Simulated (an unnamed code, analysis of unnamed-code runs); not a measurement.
# SrAl2S4 (Cccm): the host for defect calculations, part 3 of 3

Aim: the runs on the perfect crystal SrAl2S4 (Cccm) that a defect calculation needs first.

unnamed code; plane-wave PAW DFT, PBEsol; single point of the host's primitive cell on a dense mesh (the session's first sound run).

So far: Set-up; Primitive cell on a dense mesh; Self-consistent run; Defect free supercell relaxed from its symmetric sites.

### Step 5. Defect free supercell relaxed from displaced atoms

This step: plane-wave PAW DFT, PBEsol; relaxation of the defect-free supercell from random displacements, a test of the host's stability (unnamed code).

pristine.rattled/input.yaml

```yaml
crystal:
  lattice:
    - [0.0, 10.3668170904, 10.4147745214]
    - [5.9170856315, 0.0, 10.4147745214]
    - [5.9170856315, 10.3668170904, 0.0]
  atoms:
    - { symbol: Sr, position: [0.375, 0.875, 0.125] }
    - { symbol: Sr, position: [0.375, 0.875, 0.625] }
    - { symbol: Sr, position: [0.875, 0.375, 0.125] }
    - { symbol: Sr, position: [0.875, 0.375, 0.625] }
    - { symbol: Sr, position: [0.125, 0.625, 0.375] }
    - { symbol: Sr, position: [0.125, 0.625, 0.875] }
    - { symbol: Sr, position: [0.625, 0.125, 0.375] }
    - { symbol: Sr, position: [0.625, 0.125, 0.875] }
    - { symbol: Al, position: [0.1186093923, 0.8813906077, 0.1198136814] }
    - { symbol: Al, position: [0.1186093923, 0.8813906077, 0.6198136814] }
    - { symbol: Al, position: [0.6186093923, 0.3813906077, 0.1198136814] }
    - { symbol: Al, position: [0.6186093923, 0.3813906077, 0.6198136814] }
    - { symbol: Al, position: [0.3813906077, 0.6186093923, 0.3801863186] }
    - { symbol: Al, position: [0.3813906077, 0.6186093923, 0.8801863186] }
    - { symbol: Al, position: [0.8813906077, 0.1186093923, 0.3801863186] }
    - { symbol: Al, position: [0.8813906077, 0.1186093923, 0.8801863186] }
    - { symbol: Al, position: [0.3698136814, 0.1301863186, 0.3686093923] }
    - { symbol: Al, position: [0.3698136814, 0.1301863186, 0.8686093923] }
    - { symbol: Al, position: [0.8698136814, 0.6301863186, 0.3686093923] }
    - { symbol: Al, position: [0.8698136814, 0.6301863186, 0.8686093923] }
    - { symbol: Al, position: [0.1301863186, 0.3698136814, 0.1313906077] }
    - { symbol: Al, position: [0.1301863186, 0.3698136814, 0.6313906077] }
    - { symbol: Al, position: [0.6301863186, 0.8698136814, 0.1313906077] }
    - { symbol: Al, position: [0.6301863186, 0.8698136814, 0.6313906077] }
    - { symbol: S, position: [0.3236361532, 0.6763638468, 0.0910671662] }
    - { symbol: S, position: [0.3236361532, 0.6763638468, 0.5910671662] }
    - { symbol: S, position: [0.8236361532, 0.1763638468, 0.0910671662] }
    - { symbol: S, position: [0.8236361532, 0.1763638468, 0.5910671662] }
    - { symbol: S, position: [0.1763638468, 0.8236361532, 0.4089328338] }
    - { symbol: S, position: [0.1763638468, 0.8236361532, 0.9089328338] }
    - { symbol: S, position: [0.6763638468, 0.3236361532, 0.4089328338] }
    - { symbol: S, position: [0.6763638468, 0.3236361532, 0.9089328338] }
    - { symbol: S, position: [0.3410671662, 0.1589328338, 0.0736361532] }
    - { symbol: S, position: [0.3410671662, 0.1589328338, 0.5736361532] }
    - { symbol: S, position: [0.8410671662, 0.6589328338, 0.0736361532] }
    - { symbol: S, position: [0.8410671662, 0.6589328338, 0.5736361532] }
    - { symbol: S, position: [0.1589328338, 0.3410671662, 0.4263638468] }
    - { symbol: S, position: [0.1589328338, 0.3410671662, 0.9263638468] }
    - { symbol: S, position: [0.6589328338, 0.8410671662, 0.4263638468] }
    - { symbol: S, position: [0.6589328338, 0.8410671662, 0.9263638468] }
    - { symbol: S, position: [0.4174309579, 0.9174309579, 0.3325690421] }
    - { symbol: S, position: [0.4174309579, 0.9174309579, 0.8325690421] }
    - { symbol: S, position: [0.9174309579, 0.4174309579, 0.3325690421] }
    - { symbol: S, position: [0.9174309579, 0.4174309579, 0.8325690421] }
    - { symbol: S, position: [0.0825690421, 0.0825690421, 0.1674309579] }
    - { symbol: S, position: [0.0825690421, 0.0825690421, 0.6674309579] }
    - { symbol: S, position: [0.5825690421, 0.5825690421, 0.1674309579] }
    - { symbol: S, position: [0.5825690421, 0.5825690421, 0.6674309579] }
    - { symbol: S, position: [0.0825690421, 0.5825690421, 0.1674309579] }
    - { symbol: S, position: [0.0825690421, 0.5825690421, 0.6674309579] }
    - { symbol: S, position: [0.5825690421, 0.0825690421, 0.1674309579] }
    - { symbol: S, position: [0.5825690421, 0.0825690421, 0.6674309579] }
    - { symbol: S, position: [0.4174309579, 0.4174309579, 0.3325690421] }
    - { symbol: S, position: [0.4174309579, 0.4174309579, 0.8325690421] }
    - { symbol: S, position: [0.9174309579, 0.9174309579, 0.3325690421] }
    - { symbol: S, position: [0.9174309579, 0.9174309579, 0.8325690421] }
basis:
  ecutwfc: 700
  xc_grid: 2
hamiltonian:
  xc: pbesol
kpoints:
  mp_grid: { grid: [1, 1, 1] }
scf:
  occupations: { method: fermi_dirac, width: 0.01 }
  max_iter: 80
output:
  forces: true
relax:
  f_tol: 0.01
  max_steps: 120
  random_displacement: { amplitude: 0.08, seed: 57 }
checkpoint:
  write: "../pristine.rattled.run"
  compress: false
  write_wavefunctions: false
  write_every: 100000
```

Started as:

```sh
$ dft run input.yaml --threads 4 --pin off --max-ram 7536MiB --backend cpu --events-out ev --progress --plain --runs-dir out
```

Numbers of over 12 decimals in the logs are rounded to 6 here.

Output:

```text
[...]
Crystal: 56 atoms, lattice volume = 1277.713 Å³
Basis set: ecut = 700 eV, 53781 PW (Γ), exchange–correlation on 256×216×216 points (8 copies of the dense FFT grid, shifted against one another)
Bands: 216, of which v1, the nominal top of the filled ones, is band 160 counted from 1 (159 counted from 0)
Symmetry: 1 space group operations
k-points: 1
[...]
SCF iter   1: F=—  HF=-64728.390540 eV  |F-HF|=—  |Δ(HF+E_count)|=         —  Δρ=3.63e-3  dr2=2.64e-1  ethr=1.77e-3  ⟨swp⟩=8.0  Hψ=1184  notcnv=0  defer=32
[...]
SCF iter   6: F=-64728.321069 eV  HF=-64728.321068 eV  |F-HF|=1.20e-7  |Δ(HF+E_count)|=   2.57e-6  Δρ=4.43e-6  dr2=4.63e-7  ethr=7.81e-10  ⟨swp⟩=4.0  Hψ=700  notcnv=0
SCF 1 converged in 6 iterations: F = -64728.321069 eV  dr2 = 4.63e-7
[...]
relax step   1: F+E_penalty+E_count = -64728.32106855 eV  Δ(F+E_penalty+E_count) = +0.000e0 eV  max|allowed force component| = 1.483e0 eV/Å  Δτ_max = 0.0000 Å  (6 SCF iters, dr2 threshold 2.50e-6 eV, accepted)
[... the SCF cycles and remarks between the steps are left out from here to the last step ...]
relax step   2: F+E_penalty+E_count = -64729.24810490 eV  Δ(F+E_penalty+E_count) = -9.270e-1 eV  max|allowed force component| = 5.530e-1 eV/Å  Δτ_max = 0.1529 Å  (6 SCF iters, dr2 threshold 1.00e-4 eV, accepted)
relax step   3: F+E_penalty+E_count = -64729.52577925 eV  Δ(F+E_penalty+E_count) = -2.777e-1 eV  max|allowed force component| = 6.901e-2 eV/Å  Δτ_max = 0.0926 Å  (5 SCF iters, dr2 threshold 1.91e-5 eV, accepted)
relax step   4: F+E_penalty+E_count = -64729.52967359 eV  Δ(F+E_penalty+E_count) = -3.894e-3 eV  max|allowed force component| = 4.221e-3 eV/Å  Δτ_max = 0.0155 Å  (5 SCF iters, dr2 threshold 2.98e-7 eV, accepted)
[...]
SCF iter   2: F=-64729.529674 eV  HF=-64729.529674 eV  |F-HF|=6.60e-8  |Δ(HF+E_count)|=   4.53e-6  Δρ=1.81e-6  dr2=6.29e-8  ethr=3.13e-11  ⟨swp⟩=3.0  Hψ=634  notcnv=0
SCF 5 converged in 2 iterations: F = -64729.529674 eV  dr2 = 6.29e-8
relax step   5: F+E_penalty+E_count = -64729.52967365 eV  Δ(F+E_penalty+E_count) = -6.277e-8 eV  max|allowed force component| = 4.219e-3 eV/Å  Δτ_max = 0.0000 Å  (2 SCF iters, accepted)
SCF converged after 2 iterations
Free energy (F): -64729.529674 eV
[...]
Internal energy: -64729.529674 eV  (E = F + TS)
E sigma→0 (E₀):  -64729.529674 eV
Fermi energy:    6.336842 eV
[...]
--- Forces (eV/Å), atoms counted from 1 ---
  atom   1  Sr     0.00176362    -0.00223845     0.00044430
  atom   2  Sr     0.00162450     0.00048875    -0.00142475
  atom   3  Sr    -0.00167932    -0.00076130     0.00110659
  atom   4  Sr     0.00041324    -0.00012364    -0.00137816
  atom   5  Sr     0.00196134    -0.00201151     0.00214890
  atom   6  Sr    -0.00053204     0.00019890     0.00116004
  atom   7  Sr    -0.00096052     0.00119587     0.00139910
  atom   8  Sr    -0.00011656    -0.00014093    -0.00106713
  atom   9  Al    -0.00142061     0.00077494     0.00012015
  atom  10  Al     0.00153030    -0.00146322    -0.00021466
  atom  11  Al     0.00160544    -0.00157818     0.00384646
  atom  12  Al    -0.00148994    -0.00052406     0.00003061
  atom  13  Al    -0.00191734    -0.00234802    -0.00056992
  atom  14  Al     0.00028242     0.00031199     0.00015069
  atom  15  Al     0.00221979     0.00032135     0.00036701
  atom  16  Al    -0.00132354    -0.00133230     0.00153909
  atom  17  Al     0.00087408     0.00047425    -0.00213880
  atom  18  Al    -0.00078143    -0.00028469     0.00033689
  atom  19  Al    -0.00060500     0.00113601     0.00133613
  atom  20  Al    -0.00059586     0.00151927     0.00039295
  atom  21  Al     0.00160839     0.00021517    -0.00032043
  atom  22  Al    -0.00030876     0.00165214    -0.00227372
  atom  23  Al    -0.00149351    -0.00069020    -0.00154451
  atom  24  Al     0.00024748     0.00093111     0.00030732
  atom  25  S      0.00042072    -0.00010632     0.00106132
  atom  26  S     -0.00115074    -0.00087516     0.00031700
  atom  27  S     -0.00049856     0.00013526     0.00012013
  atom  28  S     -0.00086784     0.00077600    -0.00041282
  atom  29  S     -0.00023881     0.00038478     0.00056379
  atom  30  S      0.00053037    -0.00033875     0.00079113
  atom  31  S     -0.00107612     0.00056539    -0.00074467
  atom  32  S      0.00018210     0.00066135    -0.00125619
  atom  33  S     -0.00067426    -0.00057144    -0.00157699
  atom  34  S      0.00003705     0.00140940     0.00099747
  atom  35  S      0.00218286     0.00182773    -0.00069441
  atom  36  S      0.00188990    -0.00096083    -0.00153709
  atom  37  S     -0.00072679     0.00126268     0.00074426
  atom  38  S      0.00217983     0.00083882    -0.00083782
  atom  39  S     -0.00054518    -0.00168173     0.00241882
  atom  40  S      0.00114801     0.00232112    -0.00028911
[...]
atom  45  S      0.00100225    -0.00042718    -0.00096957
  atom  46  S     -0.00192814    -0.00050141    -0.00102038
  atom  47  S      0.00146567     0.00066263    -0.00140051
  atom  48  S     -0.00150519     0.00009344    -0.00140064
  atom  49  S     -0.00266852     0.00031327    -0.00156547
  atom  50  S     -0.00080176     0.00218763     0.00201208
  atom  51  S      0.00113231    -0.00055787     0.00399114
  atom  52  S      0.00088606    -0.00128140     0.00160605
  atom  53  S     -0.00025070    -0.00011420    -0.00421887
  atom  54  S      0.00006241    -0.00096988     0.00023071
  atom  55  S      0.00091968    -0.00163753    -0.00307983
  atom  56  S      0.00057445    -0.00172753    -0.00116852
  max |Σ_I F_I| component: 4.60e-5 eV/Å
--- Relaxed structure (5 steps of the walk, 5 accepted, 0 SCFs on fresh bases) ---
  F+E_penalty+E_count = -64729.52967365 eV   max|allowed force component| = 4.219e-3 eV/Å
  atoms:
    - { symbol: Sr, position: [0.375234, 0.875477, 0.124987] }
    - { symbol: Sr, position: [0.375179, 0.875597, 0.624985] }
    - { symbol: Sr, position: [0.875139, 0.375583, 0.125036] }
    - { symbol: Sr, position: [0.875201, 0.375547, 0.624964] }
    - { symbol: Sr, position: [0.125275, 0.625456, 0.374931] }
    - { symbol: Sr, position: [0.125119, 0.625555, 0.875008] }
    - { symbol: Sr, position: [0.625066, 0.125592, 0.375149] }
    - { symbol: Sr, position: [0.625233, 0.125587, 0.874966] }
    - { symbol: Al, position: [0.118926, 0.881828, 0.119900] }
    - { symbol: Al, position: [0.119016, 0.881789, 0.619905] }
    - { symbol: Al, position: [0.618962, 0.381708, 0.119949] }
    - { symbol: Al, position: [0.618918, 0.381877, 0.619923] }
    - { symbol: Al, position: [0.381486, 0.619350, 0.380155] }
    - { symbol: Al, position: [0.381373, 0.619351, 0.880155] }
    - { symbol: Al, position: [0.881433, 0.119373, 0.380094] }
    - { symbol: Al, position: [0.881429, 0.119285, 0.880211] }
    - { symbol: Al, position: [0.370041, 0.130724, 0.368686] }
    - { symbol: Al, position: [0.370070, 0.130681, 0.868823] }
    - { symbol: Al, position: [0.869971, 0.630702, 0.368800] }
    - { symbol: Al, position: [0.869911, 0.630721, 0.868699] }
    - { symbol: Al, position: [0.130257, 0.370516, 0.131204] }
    - { symbol: Al, position: [0.130187, 0.370535, 0.631162] }
    - { symbol: Al, position: [0.630257, 0.870454, 0.131187] }
    - { symbol: Al, position: [0.630281, 0.870391, 0.631311] }
    - { symbol: S, position: [0.323859, 0.676840, 0.091060] }
    - { symbol: S, position: [0.323934, 0.676838, 0.591084] }
    - { symbol: S, position: [0.823871, 0.176797, 0.091137] }
    - { symbol: S, position: [0.823881, 0.176923, 0.591016] }
    - { symbol: S, position: [0.176517, 0.824240, 0.409024] }
    - { symbol: S, position: [0.176439, 0.824267, 0.909015] }
    - { symbol: S, position: [0.676438, 0.324335, 0.409022] }
    - { symbol: S, position: [0.676515, 0.324230, 0.909012] }
    - { symbol: S, position: [0.341162, 0.159658, 0.073754] }
    - { symbol: S, position: [0.341079, 0.159630, 0.573682] }
    - { symbol: S, position: [0.841178, 0.659516, 0.073566] }
    - { symbol: S, position: [0.841260, 0.659503, 0.573650] }
    - { symbol: S, position: [0.159134, 0.341603, 0.426175] }
    - { symbol: S, position: [0.159202, 0.341556, 0.926219] }
    - { symbol: S, position: [0.659034, 0.841595, 0.426424] }
    - { symbol: S, position: [0.659053, 0.841687, 0.926237] }
    - { symbol: S, position: [0.417564, 0.918077, 0.332502] }
    - { symbol: S, position: [0.417586, 0.918044, 0.832622] }
    - { symbol: S, position: [0.917592, 0.418028, 0.332546] }
    - { symbol: S, position: [0.917539, 0.418021, 0.832485] }
    - { symbol: S, position: [0.082772, 0.083115, 0.167422] }
    - { symbol: S, position: [0.082713, 0.083141, 0.667554] }
    - { symbol: S, position: [0.582800, 0.583051, 0.167390] }
    - { symbol: S, position: [0.582681, 0.583192, 0.667536] }
    - { symbol: S, position: [0.082558, 0.583267, 0.167475] }
    - { symbol: S, position: [0.082548, 0.583214, 0.667429] }
    - { symbol: S, position: [0.582766, 0.083037, 0.167443] }
    - { symbol: S, position: [0.582770, 0.083023, 0.667486] }
    - { symbol: S, position: [0.417639, 0.418058, 0.332642] }
    - { symbol: S, position: [0.417641, 0.418012, 0.832571] }
    - { symbol: S, position: [0.917661, 0.918044, 0.332595] }
    - { symbol: S, position: [0.917711, 0.917966, 0.832554] }
```

Run time: 16 s. Hardware: 4 threads of AMD EPYC 9R45, shared host; peak memory 2.5 GiB.

The steps of the relaxation:

```tsv
step	energy less that of the first step (eV)	largest force component (eV/Å)
1	0.0000	1.4833
2	-0.9270	0.5530
3	-1.2047	0.0690
4	-1.2086	0.0042
5	-1.2086	0.0042
```

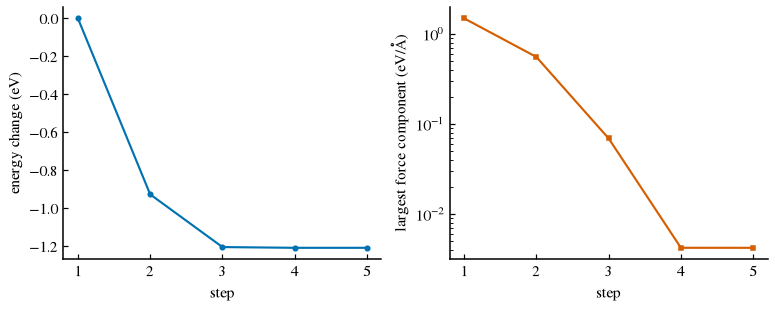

Energy and largest force along the relaxation.

The relaxation ends 22 meV an atom lower than the displaced start, with a largest force component of 0.0042 eV/Å.

### Step 6. Summary of results

- supercell relaxed in its symmetry less the displaced and relaxed one: 0.000 eV
- energy an atom at the zone centre alone less that on the dense mesh: 0.005 eV

In words: Step 5: The energy fell by 1.209 eV from the randomly displaced start; the atoms end within 0.005 Å of the sites as typed, once the mean shift is taken out. The displaced cell ends within 0.01 eV of the symmetric one relaxed in its symmetry, so no lower structure shows in this supercell. All at zero temperature.

[Logs are printed without paths, hosts, clocks, repeated set-up lines and the standing remarks that a program may print on its own settings, such as how far it seeks lower states.]

[Hosts, paths, dates, database ids (printed as entryN), source tags and the programs' standing remarks are cut or masked in the printed files.]

[Runs of the host that timed out are not shown.]

[For some hosts the program warned that the k-mesh of the response run may be too coarse for force constants and the static dielectric constant; such warnings are not always shown.]
